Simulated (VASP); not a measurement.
# TaS2 with AM05: from relaxation to properties, part 4 of 5

Wanted: the relaxed cell of TaS2 and its properties. The start is a computed cell from the Materials Project.

VASP 6.6.1; AM05; plane waves and PAW (Ta_pv, S).

Still holding for the runs below: This run has no spin polarisation. Its electron count is odd, so without a moment it is a metal by construction.

So far. Step 5 (Band structure (AM05)): There is no gap at this level. Step 6 (Total and projected DOS (AM05)): The finer mesh and the other smearing move the Fermi level by +0.01 eV from the 10×10×10 run, a small shift, which tests the Fermi level alone. Of the states within 0.3 eV of the Fermi level, the largest shares in the PAW spheres are Ta d 46 % and S p 14 %. The rest lies in smaller channels or between the spheres. The relaxed cell has a = 3.295, c = 20.821 Å (conventional setting).

## (7) Vibrations at Γ (AM05)

Zone-centre modes test whether the atoms sit at a minimum within this cell. IBRION = 8 takes the force constants from linear response, which needs tightly converged orbitals.

INCAR reads:

```
SYSTEM = TaS2
PREC = Accurate
ENCUT = 400
EDIFF = 1E-08
NELM = 100
ISMEAR = 1
SIGMA = 0.2
LREAL = .FALSE.
ALGO = Normal
GGA = AM
NBANDS = 17
LASPH = .TRUE.
LORBIT = 11
LWAVE = .FALSE.
LCHARG = .FALSE.
KPAR = 2
IBRION = 8
ISIF = 2
```

POSCAR reads:

```
TaS2
1.0
   -3.2947148188      0.0000000000      0.0000000000
    1.6473574094     -2.8533067313      0.0000000000
    1.6473574094      0.9511022438      6.9404629869
Ta S
1 2
Direct
    0.6664455594      0.8332227797      0.4996683391
    0.8502713844      0.4251356922      0.2754070766
    0.1492830562      0.5746415281      0.7239245844
```

KPOINTS reads:

```
Automatic mesh
0
Gamma
14 14 14
0 0 0
```

Potentials, in the order of the species: Ta_pv and S (PBE family, release 64).

Command:

```
> mpirun -np 2 vasp_std
```

The log of the run:

```text
[... set-up lines as in an earlier step ...]
 entering main loop
       N       E                     dE             d eps       ncg     rms          rms(c)
DAV:   1     0.133443324024E+03    0.13344E+03   -0.10372E+04  9832   0.991E+02
DAV:   2    -0.193679813185E+02   -0.15281E+03   -0.15061E+03 12778   0.266E+02
DAV:   3    -0.252447533848E+02   -0.58768E+01   -0.58439E+01 13159   0.529E+01
DAV:   4    -0.253206614608E+02   -0.75908E-01   -0.75854E-01 12974   0.639E+00
DAV:   5    -0.253223755790E+02   -0.17141E-02   -0.17139E-02 13048   0.908E-01    0.202E+01
DAV:   6    -0.240734019917E+02    0.12490E+01   -0.52301E+00 11727   0.142E+01    0.101E+01
DAV:   7    -0.239436369887E+02    0.12977E+00   -0.76265E-01 11726   0.501E+00    0.382E+00
DAV:   8    -0.239314922375E+02    0.12145E-01   -0.14121E-01 12473   0.239E+00    0.999E-01
DAV:   9    -0.239294852131E+02    0.20070E-02   -0.66296E-03 12332   0.591E-01    0.456E-01
DAV:  10    -0.239294104166E+02    0.74796E-04   -0.45860E-03 11896   0.417E-01    0.734E-02
DAV:  11    -0.239295222004E+02   -0.11178E-03   -0.38225E-04 10620   0.126E-01    0.412E-02
DAV:  12    -0.239296133569E+02   -0.91156E-04   -0.16792E-04 11062   0.877E-02    0.224E-02
DAV:  13    -0.239296093293E+02    0.40276E-05   -0.36885E-05 12345   0.425E-02    0.662E-03
DAV:  14    -0.239296118224E+02   -0.24932E-05   -0.65030E-06 10209   0.159E-02    0.554E-03
DAV:  15    -0.239296118416E+02   -0.19127E-07   -0.50740E-07 12999   0.484E-03    0.371E-03
DAV:  16    -0.239296118900E+02   -0.48422E-07   -0.10569E-07 11101   0.196E-03    0.615E-04
DAV:  17    -0.239296118857E+02    0.42826E-08   -0.70348E-09  7151   0.543E-04
   1 F= -.23929612E+02 E0= -.23928284E+02  d E =-.398380E-02
 Linear response reoptimize wavefunctions to high precision
DAV:   1    -0.239296118852E+02    0.53478E-09   -0.10758E-09  8907   0.223E-04
DAV:   2    -0.239296118852E+02   -0.15461E-10   -0.10906E-10  5210   0.716E-05
 Linear response DOF=           6
 Linear response progress:
  Degree of freedom:   1/  6
       N       E                     dE             d eps       ncg     rms          rms(c)
RMM:   1    -0.147001605089E+00   -0.14700E+00    0.11619E+01 47868   0.264E+01
RMM:   2    -0.174905442615E+00   -0.27904E-01   -0.36498E-02 70095   0.155E+00    0.159E-01
RMM:   3    -0.174168211147E+00    0.73723E-03   -0.26481E-03 88526   0.294E-01    0.875E-02
RMM:   4    -0.173415175214E+00    0.75304E-03   -0.35213E-04 95385   0.122E-01    0.296E-02
RMM:   5    -0.173235073188E+00    0.18010E-03   -0.30620E-05 96541   0.331E-02    0.715E-03
RMM:   6    -0.173198057631E+00    0.37016E-04   -0.60917E-06 99966   0.105E-02    0.241E-03
RMM:   7    -0.173196142405E+00    0.19152E-05   -0.22623E-06 98321   0.399E-03    0.613E-04
RMM:   8    -0.173194107845E+00    0.20346E-05   -0.10883E-06 96966   0.193E-03    0.227E-04
RMM:   9    -0.173195594986E+00   -0.14871E-05   -0.44164E-07103504   0.887E-04    0.868E-05
RMM:  10    -0.173195845834E+00   -0.25085E-06   -0.35757E-07 96157   0.467E-04    0.432E-05
RMM:  11    -0.173196184696E+00   -0.33886E-06   -0.17538E-07 94174   0.288E-04    0.794E-06
RMM:  12    -0.173196160056E+00    0.24639E-07   -0.84618E-08 96841   0.169E-04    0.904E-06
RMM:  13    -0.173196205105E+00   -0.45049E-07   -0.18989E-08 95137   0.109E-04    0.555E-06
RMM:  14    -0.173196233317E+00   -0.28212E-07   -0.96525E-08 94687   0.743E-05    0.330E-06
RMM:  15    -0.173196255713E+00   -0.22395E-07   -0.11904E-08 96330   0.513E-05    0.149E-06
RMM:  16    -0.173196277815E+00   -0.22102E-07    0.91422E-09 92848   0.364E-05    0.591E-07
RMM:  17    -0.173196271870E+00    0.59446E-08   -0.80605E-09 64835   0.257E-05    0.997E-07
 first order change of Fermi-energy   0.11930E-04
 force on displaced ion       1 direction 1 : -14.616  -0.001   0.004
 Linear response progress:
  Degree of freedom:   2/  6
       N       E                     dE             d eps       ncg     rms          rms(c)
RMM:   1    -0.196159757994E+00   -0.19616E+00    0.12019E+01 10787   0.266E+01
RMM:   2    -0.226087918391E+00   -0.29928E-01   -0.43101E-02 14923   0.158E+00    0.177E-01
RMM:   3    -0.225116325816E+00    0.97159E-03   -0.31016E-03 17074   0.318E-01    0.977E-02
RMM:   4    -0.224357671372E+00    0.75865E-03   -0.36868E-04 18634   0.124E-01    0.539E-02
RMM:   5    -0.224006148128E+00    0.35152E-03   -0.53761E-05 19189   0.394E-02    0.248E-02
RMM:   6    -0.223881808549E+00    0.12434E-03   -0.54835E-06 17870   0.150E-02    0.254E-03
RMM:   7    -0.223908969960E+00   -0.27161E-04   -0.12763E-06 19180   0.524E-03    0.101E-03
RMM:   8    -0.223911979478E+00   -0.30095E-05    0.42884E-08 18091   0.215E-03    0.597E-04
RMM:   9    -0.223913116100E+00   -0.11366E-05   -0.23826E-07 18587   0.104E-03    0.286E-04
RMM:  10    -0.223912976776E+00    0.13932E-06   -0.57501E-08 20454   0.439E-04    0.147E-04
RMM:  11    -0.223913116287E+00   -0.13951E-06   -0.13788E-07 17260   0.273E-04    0.254E-05
RMM:  12    -0.223913076457E+00    0.39830E-07   -0.11189E-07 19616   0.129E-04    0.138E-05
RMM:  13    -0.223913046969E+00    0.29488E-07   -0.79046E-08 19917   0.723E-05    0.791E-06
RMM:  14    -0.223913069966E+00   -0.22997E-07   -0.44849E-08 18583   0.451E-05    0.243E-06
RMM:  15    -0.223913089433E+00   -0.19467E-07   -0.19081E-08 19049   0.296E-05    0.177E-06
RMM:  16    -0.223913085915E+00    0.35177E-08   -0.17423E-08 14675   0.204E-05    0.272E-06
 first order change of Fermi-energy   0.29703E-02
 force on displaced ion       1 direction 3 :   0.000  -0.000 -22.812
 Linear response progress:
  Degree of freedom:   3/  6
       N       E                     dE             d eps       ncg     rms          rms(c)
RMM:   1    -0.970161727704E-01   -0.97016E-01    0.10482E-02114312   0.198E+00
RMM:   2    -0.965868578211E-01    0.42931E-03   -0.28483E-03 78424   0.366E-01    0.123E-01
RMM:   3    -0.969196841894E-01   -0.33283E-03   -0.21881E-04 84244   0.928E-02    0.641E-02
RMM:   4    -0.973162129754E-01   -0.39653E-03   -0.11369E-04 79469   0.557E-02    0.175E-02
RMM:   5    -0.973112366234E-01    0.49764E-05   -0.66854E-06 87284   0.155E-02    0.573E-03
RMM:   6    -0.972936331710E-01    0.17603E-04   -0.69212E-07 87946   0.390E-03    0.260E-03
RMM:   7    -0.973003730206E-01   -0.67398E-05   -0.14836E-07 87480   0.152E-03    0.299E-04
RMM:   8    -0.972989286619E-01    0.14444E-05   -0.24545E-08 87025   0.417E-04    0.175E-04
RMM:   9    -0.972984362794E-01    0.49238E-06   -0.20173E-09 86183   0.151E-04    0.533E-05
RMM:  10    -0.972985657576E-01   -0.12948E-06   -0.60803E-09 90889   0.488E-05    0.299E-05
RMM:  11    -0.972985605484E-01    0.52092E-08   -0.96586E-10 88362   0.201E-05    0.200E-05
 first order change of Fermi-energy   0.87027E-06
 force on displaced ion       2 direction 1 :  -6.700   0.017  -0.000
 Linear response progress:
  Degree of freedom:   4/  6
       N       E                     dE             d eps       ncg     rms          rms(c)
RMM:   1    -0.136129255893E+00   -0.13613E+00    0.20695E-02 23632   0.207E+00
RMM:   2    -0.133943629654E+00    0.21856E-02   -0.32193E-03 17188   0.367E-01    0.282E-01
RMM:   3    -0.133920289501E+00    0.23340E-04   -0.54956E-04 16999   0.131E-01    0.170E-01
RMM:   4    -0.134029001289E+00   -0.10871E-03   -0.92347E-05 17085   0.530E-02    0.766E-02
RMM:   5    -0.134138120573E+00   -0.10912E-03   -0.32715E-05 16797   0.319E-02    0.137E-02
RMM:   6    -0.134131572479E+00    0.65481E-05   -0.35140E-06 17505   0.111E-02    0.561E-03
RMM:   7    -0.134119460748E+00    0.12112E-04   -0.10100E-06 17761   0.523E-03    0.183E-03
RMM:   8    -0.134126477616E+00   -0.70169E-05   -0.13977E-07 17050   0.157E-03    0.541E-04
RMM:   9    -0.134128053685E+00   -0.15761E-05   -0.37755E-08 17232   0.592E-04    0.145E-04
RMM:  10    -0.134127641864E+00    0.41182E-06   -0.26742E-09 17585   0.249E-04    0.546E-05
RMM:  11    -0.134127994403E+00   -0.35254E-06    0.13010E-09 16875   0.119E-04    0.329E-05
RMM:  12    -0.134128132908E+00   -0.13850E-06    0.22991E-09 16690   0.632E-05    0.106E-05
RMM:  13    -0.134128100348E+00    0.32560E-07    0.66657E-09 16863   0.307E-05    0.470E-06
RMM:  14    -0.134128122019E+00   -0.21671E-07   -0.12184E-10 18647   0.126E-05    0.133E-06
RMM:  15    -0.134128118725E+00    0.32938E-08    0.10795E-08 15274   0.761E-06    0.510E-07
 first order change of Fermi-energy  -0.33975E+00
 force on displaced ion       2 direction 3 :   0.000  -0.000 -14.815
 Linear response progress:
  Degree of freedom:   5/  6
       N       E                     dE             d eps       ncg     rms          rms(c)
RMM:   1    -0.970551677863E-01   -0.97055E-01    0.10102E-02114282   0.198E+00
RMM:   2    -0.965858032814E-01    0.46936E-03   -0.28602E-03 78490   0.367E-01    0.123E-01
RMM:   3    -0.969189045139E-01   -0.33310E-03   -0.21839E-04 84237   0.929E-02    0.641E-02
RMM:   4    -0.973151147104E-01   -0.39621E-03   -0.11333E-04 79370   0.557E-02    0.175E-02
RMM:   5    -0.973099735568E-01    0.51412E-05   -0.63733E-06 87257   0.154E-02    0.575E-03
RMM:   6    -0.972922827515E-01    0.17691E-04   -0.55857E-07 87873   0.390E-03    0.260E-03
RMM:   7    -0.972990102904E-01   -0.67275E-05   -0.76638E-08 87601   0.151E-03    0.298E-04
RMM:   8    -0.972975698004E-01    0.14405E-05   -0.14378E-08 87074   0.416E-04    0.175E-04
RMM:   9    -0.972970751208E-01    0.49468E-06    0.56037E-09 86460   0.151E-04    0.546E-05
RMM:  10    -0.972972062147E-01   -0.13109E-06   -0.11788E-08 91001   0.484E-05    0.307E-05
RMM:  11    -0.972971958940E-01    0.10321E-07    0.88971E-09 89232   0.200E-05    0.229E-05
RMM:  12    -0.972972091453E-01   -0.13251E-07   -0.69315E-09 81588   0.116E-05    0.114E-05
RMM:  13    -0.972972101234E-01   -0.97814E-09   -0.20598E-09 75547   0.701E-06    0.269E-06
 first order change of Fermi-energy   0.11631E-05
 force on displaced ion       3 direction 1 :  -6.703   0.017   0.001
 Linear response progress:
  Degree of freedom:   6/  6
       N       E                     dE             d eps       ncg     rms          rms(c)
RMM:   1    -0.136042634529E+00   -0.13604E+00    0.21665E-02 23633   0.207E+00
RMM:   2    -0.133945526599E+00    0.20971E-02   -0.32082E-03 17167   0.367E-01    0.282E-01
RMM:   3    -0.133922400582E+00    0.23126E-04   -0.54552E-04 16982   0.131E-01    0.170E-01
RMM:   4    -0.134031501030E+00   -0.10910E-03   -0.92760E-05 17130   0.529E-02    0.767E-02
RMM:   5    -0.134141178269E+00   -0.10968E-03   -0.31151E-05 16788   0.317E-02    0.137E-02
RMM:   6    -0.134134547816E+00    0.66305E-05   -0.27966E-06 17476   0.111E-02    0.558E-03
RMM:   7    -0.134122309051E+00    0.12239E-04   -0.65678E-07 17778   0.524E-03    0.181E-03
RMM:   8    -0.134129526520E+00   -0.72175E-05   -0.75275E-08 16997   0.158E-03    0.528E-04
RMM:   9    -0.134130979240E+00   -0.14527E-05    0.88835E-09 17286   0.584E-04    0.148E-04
RMM:  10    -0.134130608760E+00    0.37048E-06   -0.21429E-09 17436   0.252E-04    0.525E-05
RMM:  11    -0.134130968940E+00   -0.36018E-06    0.24040E-09 17123   0.118E-04    0.338E-05
RMM:  12    -0.134131103930E+00   -0.13499E-06   -0.62303E-10 16648   0.627E-05    0.115E-05
RMM:  13    -0.134131077040E+00    0.26890E-07    0.59661E-09 16840   0.315E-05    0.501E-06
RMM:  14    -0.134131098945E+00   -0.21904E-07    0.22592E-09 18725   0.122E-05    0.132E-06
RMM:  15    -0.134131095684E+00    0.32610E-08    0.87891E-09 15480   0.713E-06    0.546E-07
 first order change of Fermi-energy   0.33722E+00
 force on displaced ion       3 direction 3 :   0.000  -0.000 -14.823
 Linear response finished
```

Wall time 17 min (2 MPI ranks of Intel Xeon 6975P-C (Granite Rapids), shared host); peak memory 3.9 GiB; 34 min of CPU time.

From OUTCAR (step 7):

```text
   k-points           NKPTS =    288   k-points in BZ     NKDIM =    288   number of bands    NBANDS=     17

   NELECT =      23.0000    total number of electrons

  Total       -0.0055922     -0.0055922     -0.0034326      0.0000000     -0.0000000      0.0000000
  in kB       -0.1373225     -0.1373225     -0.0842916      0.0000000     -0.0000000      0.0000000
  external PRESSURE =      -0.1196455 kB  Pullay stress =       0.0000000 kB

 POSITION                                       TOTAL-FORCE (eV/Angst)
 -----------------------------------------------------------------------------------
     -0.00000     -1.90220      3.46793        -0.000000      0.000000      0.002482
     -1.64736     -0.95110      1.91145         0.000000      0.000000      0.008447
      1.64736     -0.95110      5.02437        -0.000000     -0.000000     -0.010929
 -----------------------------------------------------------------------------------
    total drift:                               -0.000001     -0.000000      0.000116

 Eigenvectors and eigenvalues of the dynamical matrix
 ----------------------------------------------------

   1 f  =   11.789014 THz    74.072559 2PiTHz  393.239174 cm-1    48.755422 meV
             X         Y         Z           dx          dy          dz
     -0.000000 -1.902204  3.467930     0.000000   -0.000000   -0.000768
     -1.647357 -0.951102  1.911453     0.000000   -0.000000   -0.706150
      1.647357 -0.951102  5.024372    -0.000000    0.000000    0.708061

   2 f  =   10.850172 THz    68.173643 2PiTHz  361.922787 cm-1    44.872686 meV
             X         Y         Z           dx          dy          dz
     -0.000000 -1.902204  3.467930     0.000000    0.000000    0.511588
     -1.647357 -0.951102  1.911453    -0.000000   -0.000000   -0.608666
      1.647357 -0.951102  5.024372    -0.000000   -0.000000   -0.606468

   3 f  =    8.686178 THz    54.576868 2PiTHz  289.739722 cm-1    35.923131 meV
             X         Y         Z           dx          dy          dz
     -0.000000 -1.902204  3.467930     0.511511    0.000010   -0.000000
     -1.647357 -0.951102  1.911453    -0.607329   -0.000011    0.000000
      1.647357 -0.951102  5.024372    -0.607872   -0.000011    0.000000

   4 f  =    8.686178 THz    54.576868 2PiTHz  289.739722 cm-1    35.923131 meV
             X         Y         Z           dx          dy          dz
     -0.000000 -1.902204  3.467930    -0.000010    0.511511   -0.000000
     -1.647357 -0.951102  1.911453     0.000011   -0.607329    0.000000
      1.647357 -0.951102  5.024372     0.000011   -0.607872    0.000000

   5 f  =    6.826394 THz    42.891502 2PiTHz  227.704010 cm-1    28.231686 meV
             X         Y         Z           dx          dy          dz
     -0.000000 -1.902204  3.467930     0.000230    0.000000   -0.000000
     -1.647357 -0.951102  1.911453    -0.707326   -0.000021    0.000000
      1.647357 -0.951102  5.024372     0.706887    0.000021   -0.000000

   6 f  =    6.826394 THz    42.891502 2PiTHz  227.704010 cm-1    28.231686 meV
             X         Y         Z           dx          dy          dz
     -0.000000 -1.902204  3.467930     0.000000   -0.000230    0.000000
     -1.647357 -0.951102  1.911453    -0.000021    0.707326   -0.000000
      1.647357 -0.951102  5.024372     0.000021   -0.706887    0.000000

   7 f/i=    0.000434 THz     0.002730 2PiTHz    0.014492 cm-1     0.001797 meV
             X         Y         Z           dx          dy          dz
     -0.000000 -1.902204  3.467930     0.060111    0.857172    0.000000
     -1.647357 -0.951102  1.911453     0.025304    0.360834    0.000000
      1.647357 -0.951102  5.024372     0.025300    0.360779    0.000000

   8 f/i=    0.000434 THz     0.002730 2PiTHz    0.014492 cm-1     0.001797 meV
             X         Y         Z           dx          dy          dz
     -0.000000 -1.902204  3.467930     0.857172   -0.060111   -0.000000
     -1.647357 -0.951102  1.911453     0.360834   -0.025304   -0.000000
      1.647357 -0.951102  5.024372     0.360779   -0.025300   -0.000000

   9 f/i=    0.000661 THz     0.004151 2PiTHz    0.022037 cm-1     0.002732 meV
             X         Y         Z           dx          dy          dz
     -0.000000 -1.902204  3.467930     0.000000   -0.000000    0.859231
     -1.647357 -0.951102  1.911453     0.000000   -0.000000    0.361769
      1.647357 -0.951102  5.024372     0.000000   -0.000000    0.361726

 ELASTIC MODULI CONTR FROM IONIC RELAXATION (kBar)
 Direction    XX          YY          ZZ          XY          YZ          ZX
 --------------------------------------------------------------------------------
 XX        -291.4490   -213.0403   -739.0019     -0.0000      0.5536      0.0000
 YY        -213.0403   -291.4490   -739.0019      0.0000     -0.5536      0.0000
 ZZ        -739.0019   -739.0019  -2165.0562      0.0000     -0.0000      0.0000
 XY          -0.0000      0.0000      0.0000    -39.2043      0.0000      0.5352
 YZ           0.5536     -0.5536     -0.0000      0.0000   -743.8333      0.0000
 ZX           0.0000      0.0000      0.0000      0.5352      0.0000   -634.7129
 --------------------------------------------------------------------------------

[... 7 parts as in an earlier step ...]

[... 3 further parts left out ...]
```

Energies printed during the response cycles are not total energies of the cell.

This step gave:

```
bands                     : 17
pressure of the cell      : -0.01196 GPa
largest force of the cell : 0.01093 eV/Å
Fermi energy              : 3.418 eV
```

Modes at Γ, with each element's share of the kinetic energy:

```
mode  frequency (cm⁻¹)  symmetry  Ta %  S %
   1               0.0  acoustic    74   26
   2               0.0  acoustic    74   26
   3               0.0  acoustic    74   26
   4             227.7         E     0  100
   5             227.7         E     0  100
   6             289.7         E    26   74
   7             289.7         E    26   74
   8             361.9        A1    26   74
   9             393.2        A1     0  100
```

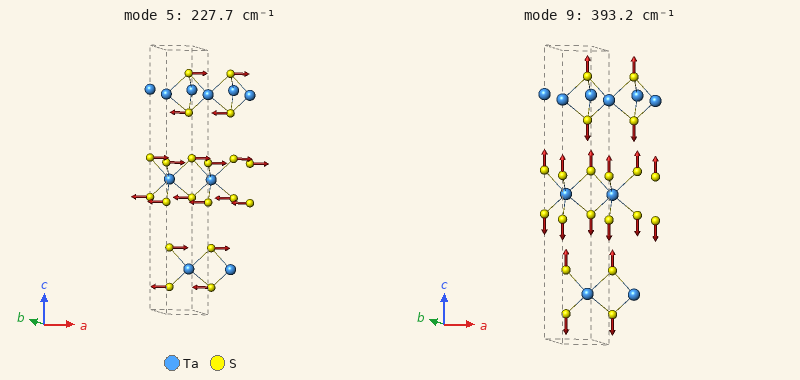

Displacement patterns of modes 5 and 9 at Γ; arrows are exaggerated. Bonds to atoms that aren't drawn are left out. 2×1×1 conventional cells are drawn. Some periodic images of atoms are drawn too.

The three acoustic modes come out at zero, and all others are real. By the characters of their eigenvectors the optical modes sort into (cm⁻¹) Raman active: E 228, E 290, A1 362, A1 393; infrared active: E 228, E 290, A1 362, A1 393.

## (8) Core-level energies (AM05)

Core levels shift with the potential at each site, so they tell like atoms on unlike sites apart.

INCAR reads:

```
SYSTEM = TaS2
PREC = Accurate
ENCUT = 400
EDIFF = 1E-06
NELM = 100
ISMEAR = 0
SIGMA = 0.05
LREAL = .FALSE.
ALGO = Normal
GGA = AM
NBANDS = 17
LASPH = .TRUE.
LORBIT = 11
LWAVE = .FALSE.
LCHARG = .FALSE.
KPAR = 2
ICORELEVEL = 1
```

POSCAR is that of step 7.

KPOINTS reads:

```
Automatic mesh
0
Gamma
10 10 10
0 0 0
```

Command:

```
> mpirun -np 2 vasp_std
```

The log of the run:

```text
[... set-up lines as in an earlier step ...]
 entering main loop
       N       E                     dE             d eps       ncg     rms          rms(c)
[... 15 cycles as in an earlier step ...]
   1 F= -.23926778E+02 E0= -.23924652E+02  d E =-.425228E-02
```

It took 21 s on 2 MPI ranks; peak memory 0.44 GiB.

OUTCAR, selected parts (step 8):

```text
   NELECT =      23.0000    total number of electrons

 the core state eigenenergies are
   1-  1s -67334.4516  2s -11560.2163  2p -10127.3923  3s  -2641.7419  3p  -2215.7841
       3d  -1719.5198  4s   -531.7956  4p   -392.1122  4d   -213.5022  4f    -16.1345
       5s    -64.3187
   2-  1s  -2395.6600  2s   -201.7551  2p   -146.5256
   3-  1s  -2395.6599  2s   -201.7548  2p   -146.5254

 E-fermi :   3.4068

[... 19 parts as in an earlier step ...]

[... 2 further parts left out ...]
```

These are scalar-relativistic Kohn-Sham levels of the ground state, with no core hole, so they are not binding energies.

This step gave:

| Quantity | Value |
| --- | --- |
| irreducible k-points | 116 |
| Fermi energy | 3.407 eV |
| pressure | 0.02990 GPa |

Kohn-Sham core levels. Core levels, by row:

```
atom  shell  level below the Fermi level (eV)
 Ta1     1s                             67338
 Ta1     2s                             11564
 Ta1     2p                             10131
 Ta1     3s                              2645
 Ta1     3p                              2219
 Ta1     3d                              1723
 Ta1     4s                             535.2
 Ta1     4p                             395.5
 Ta1     4d                             216.9
 Ta1     4f                             19.54
 Ta1     5s                             67.73
  S2     1s                              2399
  S2     2s                             205.2
  S2     2p                             149.9
  S3     1s                              2399
  S3     2s                             205.2
  S3     2p                             149.9
```

Atoms of one element give levels within 0.1 eV of each other.

(Continued in part 5 of 5.)

[Lines on the potential files, build, host, timing and source positions are cut from VASP's logs without a mark.]

[Logs are printed without paths, hosts, clocks, repeated set-up lines and the standing remarks that a program may print on its own settings, such as how far it seeks lower states.]

[Hosts, paths, dates, database ids (printed as entryN), source tags and the programs' standing remarks are cut or masked in the printed files.]

[A measured line is paired with the nearest computed mode of its activity, which favours agreement.]

[In band tables of VASP the shares of atoms and orbitals are scaled to a sum of 1 inside the atoms' spheres.]
